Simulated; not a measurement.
**SnO2 (P4_2/mnm): the host for defect calculations**

Aim: the runs on the perfect crystal SnO2 (P4_2/mnm) that a defect calculation needs first.

Program: an electronic-structure code. Level of theory: plane-wave PAW DFT, PBEsol; relaxation of the defect-free supercell from random displacements, a test of the host's stability; PAW set soft_1. Results are calculated unless marked as measured.

## 1. Set-up

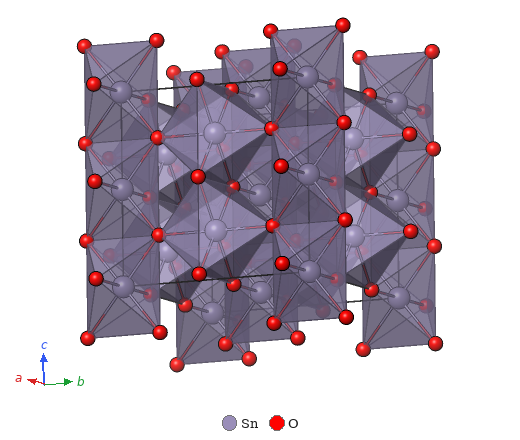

The starting structure, seen slightly off an axis (tin purple, oxygen red). Some periodic images of atoms are drawn too.

## 2. Defect free supercell relaxed from displaced atoms

The input displaces the atoms at random before the relaxation, so that it can leave a symmetric saddle if there is one.

pristine.rattled/input.yaml

```yaml
crystal:
  lattice:
    - [4.7678119669, 4.7678119669, 0.0]
    - [-4.7678119669, 4.7678119669, 0.0]
    - [0.0, 0.0, 6.4238051491]
  atoms:
    - { symbol: Sn, position: [0.0, 0.5, 0.25] }
    - { symbol: Sn, position: [0.5, 0.0, 0.25] }
    - { symbol: Sn, position: [0.0, 0.0, 0.0] }
    - { symbol: Sn, position: [0.5, 0.5, 0.0] }
    - { symbol: O, position: [0.0, 0.8062721487, 0.25] }
    - { symbol: O, position: [0.5, 0.3062721487, 0.25] }
    - { symbol: O, position: [0.0, 0.1937278513, 0.25] }
    - { symbol: O, position: [0.5, 0.6937278513, 0.25] }
    - { symbol: O, position: [0.3062721487, 0.0, 0.0] }
    - { symbol: O, position: [0.8062721487, 0.5, 0.0] }
    - { symbol: O, position: [0.1937278513, 0.5, 0.0] }
    - { symbol: O, position: [0.6937278513, 0.0, 0.0] }
    - { symbol: Sn, position: [0.0, 0.5, 0.75] }
    - { symbol: Sn, position: [0.5, 0.0, 0.75] }
    - { symbol: Sn, position: [0.0, 0.0, 0.5] }
    - { symbol: Sn, position: [0.5, 0.5, 0.5] }
    - { symbol: O, position: [0.0, 0.8062721487, 0.75] }
    - { symbol: O, position: [0.5, 0.3062721487, 0.75] }
    - { symbol: O, position: [0.0, 0.1937278513, 0.75] }
    - { symbol: O, position: [0.5, 0.6937278513, 0.75] }
    - { symbol: O, position: [0.3062721487, 0.0, 0.5] }
    - { symbol: O, position: [0.8062721487, 0.5, 0.5] }
    - { symbol: O, position: [0.1937278513, 0.5, 0.5] }
    - { symbol: O, position: [0.6937278513, 0.0, 0.5] }
basis:
  ecutwfc: 420
  xc_grid: 2
hamiltonian:
  xc: pbesol
  pseudopotentials: { kind: paw, paw: { folder: soft_1 }, xc_functional: pbe }
kpoints:
  mp_grid: { grid: [1, 1, 1], shift: [0.25, 0.25, 0.25] }
scf:
  occupations: { method: fermi_dirac, width: 0.01 }
  max_iter: 80
output:
  forces: true
relax:
  f_tol: 0.01
  max_steps: 120
  random_displacement: { amplitude: 0.08, seed: 6207 }
checkpoint:
  write: "../pristine.rattled.run"
  compress: false
  write_wavefunctions: false
  write_every: 100000
```

Started as:

```
$ dft run input.yaml --threads 4 --pin off --max-ram 7536MiB --backend cpu --events-out ev --progress --plain --runs-dir out
```

Numbers of over 12 decimals in the logs are rounded to 6 here.

The log of the run:

```text
[... repeated set-up lines and file paths are left out, and long positions are rounded to six places ...]
Engine: dft, aarch64-unknown-linux-gnu
Pseudopotentials: kind: paw
Pseudopotential: Sn, paw, valence charge 14, recommended cutoff 420 eV (normal), soft_1/Sn.paw
Pseudopotential: O, paw, valence charge 6, recommended cutoff 420 eV (normal), soft_1/O.paw
Functional definition: PBEsol
  exchange = pbesol_x
  correlation = pbesol_c
Crystal: 24 atoms, lattice volume = 292.052 Å³
Basis set: ecut = 420 eV, 5725 PW (Γ), exchange–correlation on 96×96×90 points (8 copies of the dense FFT grid, shifted against one another)
Bands: 128, of which v1, the nominal top of the filled ones, is band 104 counted from 1 (103 counted from 0)
Symmetry: 1 space group operations
k-points: 1
Non-local potential: Sn, projectors of the file, l = 0: 2, l = 1: 2, l = 2: 2, l = 3: 1
Non-local potential: O, projectors of the file, l = 0: 2, l = 1: 2, l = 2: 1
PAW form: soft (Blöchl's): semilocal exchange-correlation on the pseudo side does not see the compensation charge
PAW frozen core: Sn, regenerated for the run's functional, and the local potential with it (the file was generated under x = pbe(κ = 0.804, μ = 0.219515), c = pbe(β = 0.066725))
PAW frozen core: O, regenerated for the run's functional, and the local potential with it (the file was generated under x = pbe(κ = 0.804, μ = 0.219515), c = pbe(β = 0.066725))
PAW one-centre angular grid: Sn, 590 points (default); XC on 64 Gauss nodes
PAW one-centre angular grid: O, 110 points (default); XC on 64 Gauss nodes
Initial density: superposition of atomic densities (chi_scale 0.1, normalization cell, long waves kept (reshape's long-wave potential 0.03 eV rms))
Initial wavefunctions: pseudopotential atomic-orbital guess
Functional: x = pbesol(κ = 0.804, μ = 0.123457), c = pbesol(β = 0.046)
SCF iter   1: F=—  HF=-56574.169494 eV  |F-HF|=—  |Δ(HF+E_count)|=         —  Δρ=6.95e-2  dr2=1.05e1  ethr=3.10e-3  ⟨swp⟩=6.0  Hψ=503  notcnv=0
preconditioner: auto → Resta (q_TF=auto, 2.578 Å⁻¹)  ε∞=3.5  [insulator: Δε(μ)=3.284 eV  Ē_g=19.788 eV  σ=0.010 eV  W_gap=1.00  n_scr=80 (ndim 8)  ℏωp=31.3 eV  f_vac=0.000  D(μ)=0.00/eV (n_scr^D=0)  ε∞_Penn≈3.5]
SCF iter   2: F=—  HF=-56572.333754 eV  |F-HF|=—  |Δ(HF+E_count)|=    1.84e0  Δρ=3.56e-2  dr2=2.75e0  ethr=3.10e-3  ⟨swp⟩=3.0  Hψ=260  notcnv=0  defer=16
SCF iter   3: F=—  HF=-56571.827651 eV  |F-HF|=—  |Δ(HF+E_count)|=   5.06e-1  Δρ=5.05e-3  dr2=6.62e-2  ethr=1.32e-3  ⟨swp⟩=3.0  Hψ=224  notcnv=0  defer=16
SCF iter   4: F=—  HF=-56571.838098 eV  |F-HF|=—  |Δ(HF+E_count)|=   1.04e-2  Δρ=9.66e-4  dr2=1.98e-3  ethr=3.18e-5  ⟨swp⟩=4.0  Hψ=225  notcnv=0  defer=16
SCF iter   5: F=—  HF=-56571.840110 eV  |F-HF|=—  |Δ(HF+E_count)|=   2.01e-3  Δρ=1.53e-4  dr2=9.39e-5  ethr=9.50e-7  ⟨swp⟩=2.0  Hψ=183  notcnv=0  defer=16
SCF iter   6: F=—  HF=-56571.840154 eV  |F-HF|=—  |Δ(HF+E_count)|=   4.34e-5  Δρ=4.73e-5  dr2=5.79e-6  ethr=4.52e-8  ⟨swp⟩=2.0  Hψ=185  notcnv=0  defer=16
SCF iter   7: F=-56571.840154 eV  HF=-56571.840154 eV  |F-HF|=6.62e-8  |Δ(HF+E_count)|=   5.22e-7  Δρ=1.40e-5  dr2=5.10e-7  ethr=1.20e-9  ⟨swp⟩=5.0  Hψ=423  notcnv=0
SCF 1 converged in 7 iterations: F = -56571.840154 eV  dr2 = 5.10e-7
  greatest PAW one-centre occupation: 0.997 electrons in one spin orbital (limit 2), on the Sn atom at site 13 (counted from 0), in its partial waves of l = 2
relax step   1: F+E_penalty+E_count = -56571.84015412 eV  Δ(F+E_penalty+E_count) = +0.000e0 eV  max|allowed force component| = 3.154e0 eV/Å  Δτ_max = 0.0000 Å  (7 SCF iters, dr2 threshold 2.50e-6 eV, accepted)
[... the SCF cycles and remarks between the steps are left out from here to the last step ...]
relax step   2: F+E_penalty+E_count = -56572.84162799 eV  Δ(F+E_penalty+E_count) = -1.001e0 eV  max|allowed force component| = 8.759e-1 eV/Å  Δτ_max = 0.1067 Å  (7 SCF iters, dr2 threshold 1.00e-4 eV, accepted)
relax step   3: F+E_penalty+E_count = -56572.90786111 eV  Δ(F+E_penalty+E_count) = -6.623e-2 eV  max|allowed force component| = 3.108e-1 eV/Å  Δτ_max = 0.2000 Å  (7 SCF iters, dr2 threshold 4.80e-5 eV, accepted)
relax step   4: F+E_penalty+E_count = -56572.98904388 eV  Δ(F+E_penalty+E_count) = -8.118e-2 eV  max|allowed force component| = 3.504e-2 eV/Å  Δτ_max = 0.1328 Å  (7 SCF iters, dr2 threshold 7.45e-6 eV, accepted)
relax step   5: F+E_penalty+E_count = -56572.98622013 eV  Δ(F+E_penalty+E_count) = +2.824e-3 eV  max|allowed force component| = 1.495e-2 eV/Å  Δτ_max = 0.0347 Å  (7 SCF iters, rejected (line search))
relax step   6: F+E_penalty+E_count = -56572.98953249 eV  Δ(F+E_penalty+E_count) = -4.886e-4 eV  max|allowed force component| = 1.939e-2 eV/Å  Δτ_max = 0.0100 Å  (7 SCF iters, accepted)
SCF iter   1: F=—  HF=-56572.989814 eV  |F-HF|=—  |Δ(HF+E_count)|=         —  Δρ=4.20e-4  dr2=1.65e-4  ethr=6.27e-7  ⟨swp⟩=4.0  Hψ=335  notcnv=0  defer=17
SCF iter   2: F=—  HF=-56572.989781 eV  |F-HF|=—  |Δ(HF+E_count)|=   3.25e-5  Δρ=2.12e-4  dr2=4.61e-5  ethr=7.95e-8  ⟨swp⟩=1.0  Hψ=148  notcnv=0  defer=17
SCF iter   3: F=—  HF=-56572.989694 eV  |F-HF|=—  |Δ(HF+E_count)|=   8.72e-5  Δρ=2.96e-5  dr2=2.37e-6  ethr=2.22e-8  ⟨swp⟩=3.0  Hψ=248  notcnv=0  defer=17
SCF iter   4: F=—  HF=-56572.989694 eV  |F-HF|=—  |Δ(HF+E_count)|=   1.50e-7  Δρ=2.69e-5  dr2=1.68e-6  ethr=1.14e-9  ⟨swp⟩=2.0  Hψ=175  notcnv=0  defer=17
SCF iter   5: F=-56572.989694 eV  HF=-56572.989694 eV  |F-HF|=1.47e-8  |Δ(HF+E_count)|=   3.37e-7  Δρ=4.48e-6  dr2=3.72e-8  ethr=4.81e-11  ⟨swp⟩=4.0  Hψ=540  notcnv=0
SCF 7 converged in 5 iterations: F = -56572.989694 eV  dr2 = 3.72e-8
relax step   7: F+E_penalty+E_count = -56572.98969378 eV  Δ(F+E_penalty+E_count) = -1.613e-4 eV  max|allowed force component| = 1.964e-3 eV/Å  Δτ_max = 0.0036 Å  (5 SCF iters, accepted)
SCF converged after 5 iterations
Free energy (F): -56572.989694 eV
Harris-Foulkes:  -56572.989694 eV  (|F-HF|=1.47e-8)
Internal energy: -56572.989694 eV  (E = F + TS)
E sigma→0 (E₀):  -56572.989694 eV
Fermi energy:    10.372061 eV
--- Per-component energies (eV) ---
  E_band       = -535.439708
  E_kinetic    = 4060.357641
  E_local      = -12791.995646  (includes V_loc(G=0)·N_el)
  E_nonlocal   = 2023.767536
  E_hartree    = 5795.872691
  E_xc         = -2120.518940
  E_vxc        = -2087.498919  (∫ρ·V_xc dr)
  E_paw        = -36917.123732  (= ΣΔE_a)
  E_vpaw       = -3331.829739  (= ΣTr[D̂ρ^β])
  E_aug_tail   = 0.015626  (compensation charges beyond the density's cutoff)
  E_ewald      = -16626.208194
  E_core_change = 2.843323  (= ΣΔE_core)
  E_smearing   = -0.000000  (= −TS)
  E_closure    = 0.000000  (closes the sum)
  Σ components = -56572.989694   (vs F -56572.989694, Δ=0.00e0)
--- Forces (eV/Å), atoms counted from 1 ---
  atom   1  Sn     0.00099518     0.00030557    -0.00093546
  atom   2  Sn    -0.00125578    -0.00010383     0.00098018
  atom   3  Sn     0.00092734     0.00060310    -0.00080022
  atom   4  Sn    -0.00017830    -0.00127491     0.00038584
  atom   5  O     -0.00019898    -0.00128889    -0.00008621
  atom   6  O     -0.00092366    -0.00008455    -0.00110398
  atom   7  O      0.00023742     0.00015418     0.00016615
  atom   8  O     -0.00124204    -0.00052694    -0.00068530
  atom   9  O      0.00060283     0.00016164    -0.00074850
  atom  10  O      0.00085864    -0.00196319     0.00052558
  atom  11  O     -0.00142491     0.00001828     0.00182602
  atom  12  O      0.00094769     0.00054317    -0.00006811
  atom  13  Sn     0.00106982     0.00086300    -0.00102560
  atom  14  Sn     0.00010231    -0.00024310     0.00078197
  atom  15  Sn    -0.00145389     0.00087910    -0.00026999
  atom  16  Sn     0.00050983     0.00000226     0.00072657
  atom  17  O     -0.00033490     0.00001742     0.00071111
  atom  18  O      0.00060529    -0.00004897    -0.00054292
  atom  19  O      0.00123222     0.00098581     0.00097609
  atom  20  O      0.00002228    -0.00017039     0.00037900
  atom  21  O     -0.00115313    -0.00015433     0.00005118
  atom  22  O      0.00123449    -0.00059612    -0.00017669
  atom  23  O     -0.00114537     0.00180615    -0.00081487
  atom  24  O      0.00000803     0.00013735    -0.00025988
  max |Σ_I F_I| component: 4.24e-5 eV/Å
--- Relaxed structure (7 steps of the walk, 6 accepted, 0 SCFs on fresh bases) ---
  F+E_penalty+E_count = -56572.98969378 eV   max|allowed force component| = 1.964e-3 eV/Å
  atoms:
    - { symbol: Sn, position: [0.000545, 0.499361, 0.249807] }
    - { symbol: Sn, position: [0.500552, -0.000652, 0.249783] }
    - { symbol: Sn, position: [0.000527, -0.000631, -0.000208] }
    - { symbol: Sn, position: [0.500557, 0.499363, -0.000203] }
    - { symbol: O, position: [0.004583, 0.805720, 0.249904] }
    - { symbol: O, position: [0.504565, 0.305709, 0.249924] }
    - { symbol: O, position: [-0.003470, 0.193002, 0.249679] }
    - { symbol: O, position: [0.496603, 0.692991, 0.249686] }
    - { symbol: O, position: [0.306890, 0.003348, -8.834398200842991e-5] }
    - { symbol: O, position: [0.806913, 0.503429, -8.309586433031818e-5] }
    - { symbol: O, position: [0.194198, 0.495324, -0.000333] }
    - { symbol: O, position: [0.694172, -0.004612, -0.000330] }
    - { symbol: Sn, position: [0.000527, 0.499357, 0.749806] }
    - { symbol: Sn, position: [0.500537, -0.000638, 0.749782] }
    - { symbol: Sn, position: [0.000547, -0.000662, 0.499792] }
    - { symbol: Sn, position: [0.500538, 0.499357, 0.499798] }
    - { symbol: O, position: [0.004548, 0.805714, 0.749908] }
    - { symbol: O, position: [0.504525, 0.305720, 0.749920] }
    - { symbol: O, position: [-0.003523, 0.192998, 0.749662] }
    - { symbol: O, position: [0.496565, 0.693004, 0.749678] }
    - { symbol: O, position: [0.306908, 0.003303, 0.499901] }
    - { symbol: O, position: [0.806896, 0.503413, 0.499917] }
    - { symbol: O, position: [0.194180, 0.495285, 0.499695] }
    - { symbol: O, position: [0.694186, -0.004629, 0.499674] }
```

Run time: 45 s. Hardware: 4 threads of Arm Neoverse N1, shared host; peak memory 0.49 GiB; 70 s of CPU time.

Relaxation path:

| step | energy less that of the first step (eV) | largest force component (eV/Å) |
| --- | --- | --- |
| 1 | 0.0000 | 3.1543 |
| 2 | -1.0015 | 0.8759 |
| 3 | -1.0677 | 0.3108 |
| 4 | -1.1489 | 0.0350 |
| 5 | -1.1461 | 0.0149 |
| 6 | -1.1494 | 0.0194 |
| 7 | -1.1495 | 0.0020 |

Relaxation step 5 was tried and not accepted.

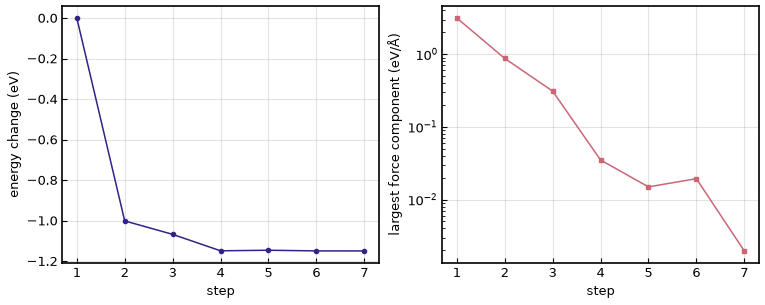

Energy and largest force along the relaxation.

The atoms that moved most (Å, from the sites as typed, ahead of the random displacement, the mean shift of all atoms taken out):

| atom | dx | dy | dz | length |
| --- | --- | --- | --- | --- |
| O23 | 0.019 | -0.020 | -0.001 | 0.027 |
| O10 | -0.019 | 0.020 | 0.001 | 0.027 |
| O19 | -0.019 | -0.020 | -0.001 | 0.027 |
| O22 | -0.019 | 0.020 | 0.001 | 0.027 |
| O5 | 0.019 | 0.020 | 0.001 | 0.027 |
| O11 | 0.019 | -0.020 | -0.001 | 0.027 |
| O6 | 0.019 | 0.020 | 0.001 | 0.027 |
| O7 | -0.019 | -0.020 | -0.001 | 0.027 |

Final coordinates:

```xyz
24
Lattice="4.7678 4.7678 0.0000 -4.7678 4.7678 0.0000 0.0000 0.0000 6.4238" Properties=species:S:1:pos:R:3 pbc="T T T"
Sn   -2.3783    2.3835    1.6047
Sn    2.3896    2.3834    1.6046
Sn    0.0055   -0.0005   -0.0013
Sn    0.0057    4.7674   -0.0013
O    -3.8197    3.8634    1.6053
O     0.9481    3.8632    1.6055
O    -0.9367    0.9037    1.6039
O    -0.9363    5.6718    1.6039
O     1.4472    1.4792   -0.0006
O     1.4470    6.2475   -0.0005
O    -1.4357    3.2875   -0.0021
O     3.3317    3.2877   -0.0021
Sn   -2.3783    2.3834    4.8166
Sn    2.3895    2.3834    4.8165
Sn    0.0058   -0.0006    3.2106
Sn    0.0056    4.7673    3.2106
O    -3.8198    3.8632    4.8173
O     0.9479    3.8631    4.8173
O    -0.9370    0.9034    4.8157
O    -0.9366    5.6716    4.8158
O     1.4475    1.4790    3.2113
O     1.4470    6.2473    3.2114
O    -1.4356    3.2872    3.2099
O     3.3318    3.2877    3.2098
```

The relaxation ends 48 meV an atom lower than the displaced start, with a largest force component of 0.0020 eV/Å.

## 3. Results

```
symmetric supercell less the displaced and relaxed one : 0.000 eV
```

The energy fell by 1.150 eV from the randomly displaced start; against the sites as typed, O23 ends farthest off, by 0.03 Å, once the mean shift is taken out. The displaced cell ends within 0.01 eV of the symmetric one, so no lower structure shows in this supercell. All at zero temperature.

[Logs are printed without paths, hosts, clocks, repeated set-up lines and the standing remarks that a program may print on its own settings, such as how far it seeks lower states.]

[Hosts, paths, dates, database ids (printed as entryN), source tags and the programs' standing remarks are cut or masked in the printed files.]

[Runs of the host that timed out are not shown.]

[For some hosts the program warned that the k-mesh of the response run may be too coarse for force constants and the static dielectric constant; such warnings are not always shown.]
